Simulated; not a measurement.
**Geometry relaxation of CH7As**

- system: CH7As, SMILES C.[AsH3]
- method: RKS PBE-D4/def2-SVP

Figures and captions count atoms from 1; the log counts them from 0 in places.

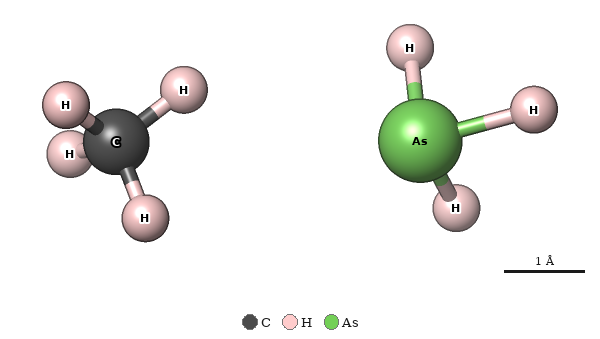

Fig. 1: The structure as given in the input (ball-and-stick view, seen at a tilt).

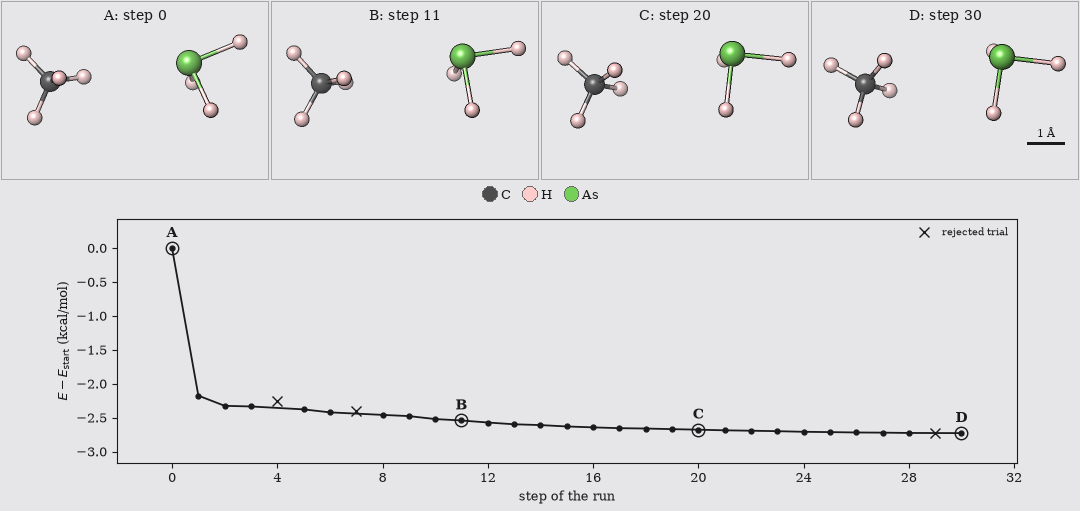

Fig. 2: Frames of the relaxation (ball-and-stick view, seen at a tilt) above the curves, on which the letters mark them (the first geometry is step 0 here and step 1 in the log).

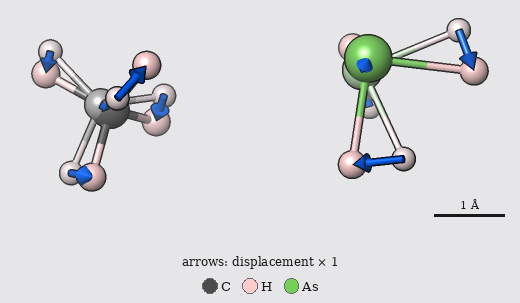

Fig. 3: Start (faint) and end (solid) with the displacements as blue arrows, at true length (ball-and-stick view, seen at a tilt). The two geometries are laid on each other by the best rigid fit. The energy falls by 2.73 kcal/mol in 30 geometry steps. The largest force component goes from 0.86 to 0.013 eV/Å. The line search rejected the trial steps at points 4, 7, 29 (counted from 0) and went back. The atom that moves furthest after the best rigid fit is H7 (0.89 Å). By element the largest moves are H 0.89 Å, As 0.30 Å, C 0.16 Å. Among the contacts that change: As6–H9 1.494 → 1.540 Å, As6–H7 1.498 → 1.540 Å, C1–H2 1.083 → 1.106 Å, C1–H4 1.088 → 1.106 Å. (Atoms are counted from 1 in the order of the input.)

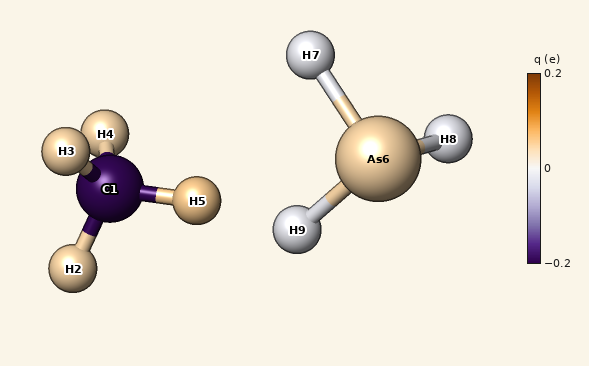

Fig. 4: Mulliken charges, as the colour of each atom (ball-and-stick view, seen at a tilt; atoms are numbered from 1 in the order of the input; Mulliken charges depend strongly on the basis). By element: C −0.19, H −0.02 to +0.06 and As +0.05 e.

These pictures come from the run below.

## The input
```yaml
crystal:
  periodic: [false, false, false]
  atoms:
    - {symbol: C, position_ang: [-0.036200, 0.167000, -1.893200]}
    - {symbol: H, position_ang: [-0.745000, -0.469700, -2.408100]}
    - {symbol: H, position_ang: [0.752100, 0.454500, -2.578300]}
    - {symbol: H, position_ang: [0.393400, -0.373800, -1.051900]}
    - {symbol: H, position_ang: [-0.543800, 1.056300, -1.528700]}
    - {symbol: As, position_ang: [0.162100, 0.244900, 1.906200]}
    - {symbol: H, position_ang: [0.492900, -1.212900, 1.807300]}
    - {symbol: H, position_ang: [0.705800, 0.255100, 3.299900]}
    - {symbol: H, position_ang: [-1.181300, -0.121400, 2.446900]}
basis:
  gaussian: {orbitals: def2-SVP}
hamiltonian: {xc: pbe, dispersion: d4}
relax: {f_tol: 0.03, max_steps: 250}
```

Launched with:
```bash
dft run in.yaml --threads 4 --pin off --events-out ev --progress --plain --max-ram 9574MiB
```

## Output
```
Functional definition: PBE
  name "PBE"
  cite "Perdew, Burke & Ernzerhof, Phys. Rev. Lett. 77, 3865 (1996) doi:10.1103/PhysRevLett.77.3865"
  parent pbe
  parameter kappa = 0.804
  parameter beta = 0.06672455060314922
  exchange = pbe_x(kappa = kappa, mu = beta*pi^2/3)
  correlation = pbe_c(beta = beta)
927 factors; their error is unknown
mean field evaluation 1: about -61966.2499 eV, gradient 5.1e1 eV
mean field evaluation 2: about -61960.7302 eV, gradient 6.4e1 eV
mean field evaluation 4: about -61972.6014 eV, gradient 9.9e-1 eV
mean field evaluation 8: about -61972.5576 eV, gradient 1.3e-1 eV
mean field -61972.55759557 eV, -2277.4494851289 hartree, gradient 5.9e-5 eV, S^2 0.000000; 0 other end points of the search recorded, 0 dependent functions left out
the calculation of the forces begins
reference -61972.55762821 eV, -2277.4494863284 hartree; 23, 23 occupied and 58, 58 virtual orbitals, 927 factors
relax step   1: F+E_penalty+E_count = -61972.64752729 eV  Δ(F+E_penalty+E_count) = +0.000e0 eV  max|allowed force component| = 8.643e-1 eV/Å  Δτ_max = 0.0000 Å  (22 SCF iters, accepted)
these checks for a lower state are left out or cut short: starts, cluster_reference, orbital_swaps, neighbouring_geometries, increment
927 factors; their error is unknown
mean field evaluation 16: about -61972.6548 eV, gradient 5.3e0 eV
mean field -61972.65877164 eV, -2277.4532032809 hartree, gradient 9.7e-6 eV, S^2 0.000000; 0 other end points of the search recorded, 0 dependent functions left out
[... from here on the field's lines of each further geometry are left out, up to the last ...]
relax step   2: F+E_penalty+E_count = -61972.74182665 eV  Δ(F+E_penalty+E_count) = -9.430e-2 eV  max|allowed force component| = 2.879e-1 eV/Å  Δτ_max = 0.1940 Å  (26 SCF iters, accepted)
relax step   3: F+E_penalty+E_count = -61972.74833612 eV  Δ(F+E_penalty+E_count) = -6.509e-3 eV  max|allowed force component| = 6.180e-2 eV/Å  Δτ_max = 0.0420 Å  (26 SCF iters, accepted)
relax step   4: F+E_penalty+E_count = -61972.74875216 eV  Δ(F+E_penalty+E_count) = -4.160e-4 eV  max|allowed force component| = 3.026e-2 eV/Å  Δτ_max = 0.0376 Å  (26 SCF iters, accepted)
relax step   5: F+E_penalty+E_count = -61972.74517009 eV  Δ(F+E_penalty+E_count) = +3.582e-3 eV  max|allowed force component| = 2.629e-1 eV/Å  Δτ_max = 0.1967 Å  (24 SCF iters, rejected (line search))
relax step   6: F+E_penalty+E_count = -61972.75060753 eV  Δ(F+E_penalty+E_count) = -1.855e-3 eV  max|allowed force component| = 1.562e-2 eV/Å  Δτ_max = 0.0751 Å  (24 SCF iters, accepted)
relax step   7: F+E_penalty+E_count = -61972.75252104 eV  Δ(F+E_penalty+E_count) = -1.914e-3 eV  max|allowed force component| = 5.917e-2 eV/Å  Δτ_max = 0.0957 Å  (25 SCF iters, accepted)
relax step   8: F+E_penalty+E_count = -61972.75148327 eV  Δ(F+E_penalty+E_count) = +1.038e-3 eV  max|allowed force component| = 1.913e-1 eV/Å  Δτ_max = 0.1391 Å  (25 SCF iters, rejected (line search))
relax step   9: F+E_penalty+E_count = -61972.75413295 eV  Δ(F+E_penalty+E_count) = -1.612e-3 eV  max|allowed force component| = 5.490e-2 eV/Å  Δτ_max = 0.0678 Å  (24 SCF iters, accepted)
relax step  10: F+E_penalty+E_count = -61972.75490228 eV  Δ(F+E_penalty+E_count) = -7.693e-4 eV  max|allowed force component| = 9.496e-2 eV/Å  Δτ_max = 0.0738 Å  (26 SCF iters, accepted)
relax step  11: F+E_penalty+E_count = -61972.75679910 eV  Δ(F+E_penalty+E_count) = -1.897e-3 eV  max|allowed force component| = 1.036e-1 eV/Å  Δτ_max = 0.1080 Å  (25 SCF iters, accepted)
relax step  12: F+E_penalty+E_count = -61972.75771715 eV  Δ(F+E_penalty+E_count) = -9.181e-4 eV  max|allowed force component| = 6.415e-2 eV/Å  Δτ_max = 0.0213 Å  (27 SCF iters, accepted)
relax step  13: F+E_penalty+E_count = -61972.75900761 eV  Δ(F+E_penalty+E_count) = -1.290e-3 eV  max|allowed force component| = 6.887e-3 eV/Å  Δτ_max = 0.0506 Å  (26 SCF iters, accepted)
relax step  14: F+E_penalty+E_count = -61972.76013802 eV  Δ(F+E_penalty+E_count) = -1.130e-3 eV  max|allowed force component| = 7.505e-2 eV/Å  Δτ_max = 0.1308 Å  (24 SCF iters, accepted)
relax step  15: F+E_penalty+E_count = -61972.76064589 eV  Δ(F+E_penalty+E_count) = -5.079e-4 eV  max|allowed force component| = 7.088e-2 eV/Å  Δτ_max = 0.0436 Å  (26 SCF iters, accepted)
relax step  16: F+E_penalty+E_count = -61972.76153444 eV  Δ(F+E_penalty+E_count) = -8.885e-4 eV  max|allowed force component| = 7.557e-2 eV/Å  Δτ_max = 0.1090 Å  (25 SCF iters, accepted)
relax step  17: F+E_penalty+E_count = -61972.76211416 eV  Δ(F+E_penalty+E_count) = -5.797e-4 eV  max|allowed force component| = 7.305e-2 eV/Å  Δτ_max = 0.0541 Å  (25 SCF iters, accepted)
relax step  18: F+E_penalty+E_count = -61972.76262541 eV  Δ(F+E_penalty+E_count) = -5.113e-4 eV  max|allowed force component| = 5.447e-2 eV/Å  Δτ_max = 0.0637 Å  (25 SCF iters, accepted)
relax step  19: F+E_penalty+E_count = -61972.76285631 eV  Δ(F+E_penalty+E_count) = -2.309e-4 eV  max|allowed force component| = 6.539e-2 eV/Å  Δτ_max = 0.0415 Å  (25 SCF iters, accepted)
relax step  20: F+E_penalty+E_count = -61972.76323760 eV  Δ(F+E_penalty+E_count) = -3.813e-4 eV  max|allowed force component| = 6.237e-2 eV/Å  Δτ_max = 0.0325 Å  (27 SCF iters, accepted)
relax step  21: F+E_penalty+E_count = -61972.76359423 eV  Δ(F+E_penalty+E_count) = -3.566e-4 eV  max|allowed force component| = 4.671e-2 eV/Å  Δτ_max = 0.0317 Å  (26 SCF iters, accepted)
relax step  22: F+E_penalty+E_count = -61972.76399370 eV  Δ(F+E_penalty+E_count) = -3.995e-4 eV  max|allowed force component| = 5.414e-2 eV/Å  Δτ_max = 0.0445 Å  (25 SCF iters, accepted)
relax step  23: F+E_penalty+E_count = -61972.76424926 eV  Δ(F+E_penalty+E_count) = -2.556e-4 eV  max|allowed force component| = 7.369e-2 eV/Å  Δτ_max = 0.0401 Å  (26 SCF iters, accepted)
relax step  24: F+E_penalty+E_count = -61972.76455003 eV  Δ(F+E_penalty+E_count) = -3.008e-4 eV  max|allowed force component| = 6.078e-2 eV/Å  Δτ_max = 0.0313 Å  (26 SCF iters, accepted)
relax step  25: F+E_penalty+E_count = -61972.76493523 eV  Δ(F+E_penalty+E_count) = -3.852e-4 eV  max|allowed force component| = 3.724e-2 eV/Å  Δτ_max = 0.0495 Å  (24 SCF iters, accepted)
relax step  26: F+E_penalty+E_count = -61972.76514019 eV  Δ(F+E_penalty+E_count) = -2.050e-4 eV  max|allowed force component| = 4.060e-2 eV/Å  Δτ_max = 0.0538 Å  (24 SCF iters, accepted)
relax step  27: F+E_penalty+E_count = -61972.76537455 eV  Δ(F+E_penalty+E_count) = -2.344e-4 eV  max|allowed force component| = 4.577e-2 eV/Å  Δτ_max = 0.0199 Å  (26 SCF iters, accepted)
relax step  28: F+E_penalty+E_count = -61972.76548224 eV  Δ(F+E_penalty+E_count) = -1.077e-4 eV  max|allowed force component| = 3.434e-2 eV/Å  Δτ_max = 0.0228 Å  (26 SCF iters, accepted)
relax step  29: F+E_penalty+E_count = -61972.76567902 eV  Δ(F+E_penalty+E_count) = -1.968e-4 eV  max|allowed force component| = 1.955e-2 eV/Å  Δτ_max = 0.0257 Å  (26 SCF iters, accepted)
relax step  30: F+E_penalty+E_count = -61972.76553816 eV  Δ(F+E_penalty+E_count) = +1.409e-4 eV  max|allowed force component| = 8.607e-2 eV/Å  Δτ_max = 0.0628 Å  (25 SCF iters, rejected (line search))
the calculation of the forces begins
reference -61972.67282511 eV, -2277.4537197365 hartree; 23, 23 occupied and 58, 58 virtual orbitals, 927 factors
relax step  31: F+E_penalty+E_count = -61972.76578492 eV  Δ(F+E_penalty+E_count) = -1.059e-4 eV  max|allowed force component| = 1.313e-2 eV/Å  Δτ_max = 0.0307 Å  (26 SCF iters, accepted)
927 factors; their error is unknown
mean field -61972.67279350 eV, -2277.4537185746 hartree, gradient 5.6e-6 eV, S^2 0.000000; 1 other end points of the search recorded, 0 dependent functions left out
the calculation of the forces begins
reference -61972.67282511 eV, -2277.4537197365 hartree; 23, 23 occupied and 58, 58 virtual orbitals, 927 factors
Total energy: -61972.76581654 eV, -2277.4571371083 hartree
Atom 0 at    -0.072636     0.091019    -1.766683 Å, force     0.006468     0.000211    -0.003491 eV/Å
Atom 1 at    -1.134175    -0.032357    -2.049686 Å, force    -0.012060    -0.001303    -0.003338 eV/Å
Atom 2 at     0.538925     0.236156    -2.676464 Å, force     0.001412    -0.001448    -0.005237 eV/Å
Atom 3 at     0.273241    -0.812630    -1.231347 Å, force     0.003337    -0.010596     0.003749 eV/Å
Atom 4 at     0.033000     0.974127    -1.109139 Å, force     0.000866     0.013134     0.008547 eV/Å
Atom 5 at     0.155205     0.509623     2.030521 Å, force     0.001710     0.004705     0.004266 eV/Å
Atom 6 at     1.136953    -0.611243     1.641792 Å, force    -0.003141    -0.001932    -0.002903 eV/Å
Atom 7 at     0.122129     0.019864     3.491619 Å, force    -0.001904     0.001096     0.000066 eV/Å
Atom 8 at    -1.052641    -0.374560     1.669486 Å, force     0.003312    -0.003867    -0.001659 eV/Å
Dipole moment:    -0.010124    -0.078204     0.007922 e Å
```

## Trajectory as extended XYZ (Å, eV, eV/Å), 12 of the 31 frames kept, from step=1 to step=31
```
9
Properties=species:S:1:pos:R:3:forces:R:3 step=1 energy=-61972.64753
C    -0.0362    0.1670   -1.8932   -0.0062  -0.0083   0.1389
H    -0.7450   -0.4697   -2.4081   -0.5326  -0.4741  -0.3848
H     0.7521    0.4545   -2.5783    0.5841   0.2180  -0.4903
H     0.3934   -0.3738   -1.0519    0.2378  -0.2776   0.4339
H    -0.5438    1.0563   -1.5287   -0.2886   0.5274   0.2344
As    0.1621    0.2449    1.9062    0.2671   0.7777  -0.7705
H     0.4929   -1.2129    1.8073    0.2411  -0.7576  -0.1879
H     0.7058    0.2551    3.2999    0.3617   0.1114   0.7824
H    -1.1813   -0.1214    2.4469   -0.8643  -0.1170   0.2439
9
Properties=species:S:1:pos:R:3:forces:R:3 step=4 energy=-61972.74875
C    -0.0319    0.1542   -2.0037    0.0010   0.0061   0.0303
H    -0.7880   -0.4245   -2.5669    0.0027   0.0044   0.0058
H     0.7330    0.5417   -2.7028   -0.0075  -0.0030   0.0094
H     0.4534   -0.4999   -1.2538   -0.0125   0.0149  -0.0263
H    -0.5206    1.0013   -1.4850    0.0151  -0.0284  -0.0160
As    0.1607    0.2665    2.0529    0.0002  -0.0040   0.0196
H     0.5172   -1.2248    1.8965   -0.0012   0.0112  -0.0052
H     0.7206    0.2800    3.4894   -0.0061  -0.0036  -0.0090
H    -1.2445   -0.0944    2.5735    0.0082   0.0022  -0.0086
9
Properties=species:S:1:pos:R:3:forces:R:3 step=6 energy=-61972.75061
C    -0.0342    0.1413   -1.9932    0.0030  -0.0063  -0.0131
H    -0.8017   -0.4154   -2.5628    0.0010   0.0015   0.0019
H     0.7197    0.5506   -2.6914   -0.0045   0.0013   0.0021
H     0.4622   -0.5401   -1.2774    0.0010  -0.0069   0.0075
H    -0.5109    0.9706   -1.4387   -0.0013   0.0050   0.0112
As    0.1791    0.3070    2.0721    0.0021   0.0005  -0.0156
H     0.5355   -1.1744    1.8439    0.0046   0.0046  -0.0086
H     0.6926    0.2374    3.5226    0.0002  -0.0026   0.0152
H    -1.2423   -0.0771    2.5249   -0.0061   0.0029  -0.0007
9
Properties=species:S:1:pos:R:3:forces:R:3 step=9 energy=-61972.75413
C    -0.0368    0.1150   -1.9411    0.0005  -0.0064  -0.0032
H    -0.8298   -0.3903   -2.5247    0.0074   0.0092   0.0206
H     0.6963    0.5689   -2.6346   -0.0070  -0.0043   0.0210
H     0.4762   -0.6244   -1.2963   -0.0144   0.0201  -0.0176
H    -0.4845    0.9064   -1.3098    0.0123  -0.0233  -0.0107
As    0.2036    0.3729    2.0602    0.0032  -0.0235   0.0473
H     0.5802   -1.0830    1.7164   -0.0217   0.0347   0.0128
H     0.6382    0.1747    3.5292   -0.0198  -0.0005  -0.0549
H    -1.2434   -0.0403    2.4007    0.0394  -0.0060  -0.0154
9
Properties=species:S:1:pos:R:3:forces:R:3 step=12 energy=-61972.75772
C    -0.0426    0.0857   -1.8743   -0.0096  -0.0116   0.0442
H    -0.8751   -0.3392   -2.4677    0.0215   0.0151   0.0319
H     0.6752    0.5852   -2.5522   -0.0033  -0.0076   0.0172
H     0.4732   -0.7268   -1.3246   -0.0328   0.0506  -0.0412
H    -0.4388    0.8261   -1.1505    0.0212  -0.0486  -0.0499
As    0.2298    0.4416    2.0329   -0.0121  -0.0641   0.0518
H     0.6489   -0.9790    1.6034   -0.0064   0.0354  -0.0009
H     0.5614    0.1228    3.5077   -0.0293   0.0169  -0.0519
H    -1.2318   -0.0165    2.2253    0.0509   0.0140  -0.0012
9
Properties=species:S:1:pos:R:3:forces:R:3 step=15 energy=-61972.76065
C    -0.0636    0.0696   -1.8276   -0.0140  -0.0067  -0.0175
H    -0.9379   -0.2850   -2.4054    0.0186   0.0073  -0.0021
H     0.6631    0.5520   -2.5071   -0.0056   0.0023  -0.0164
H     0.4198   -0.7890   -1.3263   -0.0006  -0.0122   0.0174
H    -0.3960    0.8036   -1.0701   -0.0008   0.0107   0.0207
As    0.2810    0.4860    2.0418   -0.0693  -0.0421   0.0568
H     0.7969   -0.8852    1.5668   -0.0026   0.0022   0.0038
H     0.4167    0.0629    3.5210    0.0035   0.0175  -0.0494
H    -1.1800   -0.0149    2.0070    0.0709   0.0210  -0.0134
9
Properties=species:S:1:pos:R:3:forces:R:3 step=17 energy=-61972.76211
C    -0.0810    0.0747   -1.8041    0.0064   0.0231  -0.0021
H    -0.9821   -0.2457   -2.3606    0.0186   0.0098   0.0034
H     0.6610    0.4985   -2.5081   -0.0336  -0.0180   0.0211
H     0.3611   -0.7978   -1.2865   -0.0080   0.0171   0.0019
H    -0.3615    0.8466   -1.0609    0.0158  -0.0305  -0.0230
As    0.3018    0.4896    2.0363   -0.0403  -0.0731   0.0328
H     0.9110   -0.8601    1.6053   -0.0173   0.0341   0.0022
H     0.3189    0.0567    3.5182   -0.0013   0.0206  -0.0373
H    -1.1292   -0.0626    1.8606    0.0596   0.0169   0.0012
9
Properties=species:S:1:pos:R:3:forces:R:3 step=20 energy=-61972.76324
C    -0.0900    0.0882   -1.7885    0.0284   0.0432   0.0051
H    -1.0234   -0.2143   -2.3003    0.0177   0.0133   0.0111
H     0.6590    0.4079   -2.5403   -0.0521  -0.0264   0.0538
H     0.3082   -0.7702   -1.2134   -0.0091   0.0319  -0.0196
H    -0.3008    0.9314   -1.0998    0.0157  -0.0624  -0.0506
As    0.2908    0.4830    2.0288   -0.0221  -0.0140   0.0067
H     0.9990   -0.8255    1.6297   -0.0059   0.0053  -0.0005
H     0.2494    0.0485    3.5070    0.0099   0.0046   0.0041
H    -1.0920   -0.1489    1.7768    0.0176   0.0044  -0.0101
9
Properties=species:S:1:pos:R:3:forces:R:3 step=23 energy=-61972.76425
C    -0.0844    0.0916   -1.7827   -0.0414   0.0501  -0.0377
H    -1.0685   -0.1604   -2.2260    0.0737   0.0232   0.0266
H     0.6373    0.3318   -2.5875   -0.0417  -0.0054   0.0261
H     0.2899   -0.7723   -1.2037    0.0031  -0.0225   0.0203
H    -0.1933    0.9684   -1.1137    0.0065  -0.0459  -0.0343
As    0.2404    0.4943    2.0358   -0.0073  -0.0178  -0.0055
H     1.0484   -0.7504    1.6217   -0.0026   0.0116   0.0039
H     0.2167    0.0318    3.5060    0.0004   0.0003  -0.0006
H    -1.0865   -0.2347    1.7501    0.0093   0.0065   0.0011
9
Properties=species:S:1:pos:R:3:forces:R:3 step=26 energy=-61972.76514
C    -0.0769    0.0901   -1.7726   -0.0186   0.0012  -0.0011
H    -1.1101   -0.0792   -2.1327    0.0390   0.0088   0.0144
H     0.5907    0.2750   -2.6355   -0.0148   0.0082   0.0134
H     0.2736   -0.8056   -1.2255   -0.0095   0.0104   0.0006
H    -0.0599    0.9681   -1.0976    0.0036  -0.0285  -0.0273
As    0.1829    0.5073    2.0337    0.0041  -0.0375  -0.0170
H     1.1038   -0.6600    1.6240   -0.0308   0.0278   0.0039
H     0.1720    0.0261    3.4982   -0.0136  -0.0013  -0.0035
H    -1.0762   -0.3218    1.7081    0.0406   0.0109   0.0167
9
Properties=species:S:1:pos:R:3:forces:R:3 step=28 energy=-61972.76548
C    -0.0749    0.0903   -1.7724    0.0073   0.0051  -0.0044
H    -1.1213   -0.0586   -2.0979    0.0000   0.0003  -0.0007
H     0.5681    0.2592   -2.6565   -0.0074  -0.0009   0.0049
H     0.2741   -0.8089   -1.2312   -0.0005  -0.0045   0.0025
H    -0.0183    0.9704   -1.1040    0.0005   0.0001  -0.0011
As    0.1714    0.5105    2.0364   -0.0033  -0.0343  -0.0174
H     1.1128   -0.6402    1.6316    0.0056   0.0197   0.0100
H     0.1495    0.0253    3.4994   -0.0023  -0.0033  -0.0039
H    -1.0614   -0.3480    1.6945    0.0001   0.0178   0.0102
9
Properties=species:S:1:pos:R:3:forces:R:3 step=31 energy=-61972.76579
C    -0.0726    0.0910   -1.7667    0.0065   0.0002  -0.0035
H    -1.1342   -0.0324   -2.0497   -0.0121  -0.0013  -0.0033
H     0.5389    0.2362   -2.6765    0.0014  -0.0014  -0.0052
H     0.2732   -0.8126   -1.2313    0.0033  -0.0106   0.0037
H     0.0330    0.9741   -1.1091    0.0009   0.0131   0.0085
As    0.1552    0.5096    2.0305    0.0017   0.0047   0.0043
H     1.1370   -0.6112    1.6418   -0.0031  -0.0019  -0.0029
H     0.1221    0.0199    3.4916   -0.0019   0.0011   0.0001
H    -1.0526   -0.3746    1.6695    0.0033  -0.0039  -0.0017
```

## Summary

```tsv
quantity	value
outcome	converged
total energy	−61972.7658 eV
mean-field energy	−61972.6728 eV
dispersion energy	−0.0930 eV
SCF solution under orbital rotations	stable
largest force (length of the vector) at the end	0.016 eV/Å
dipole moment	0.38 D
hardware	4 threads of Arm Neoverse V2, 23 GiB of memory available, shared host
wall time	14 s (CPU time 48 s)
peak memory	0.13 GiB
```
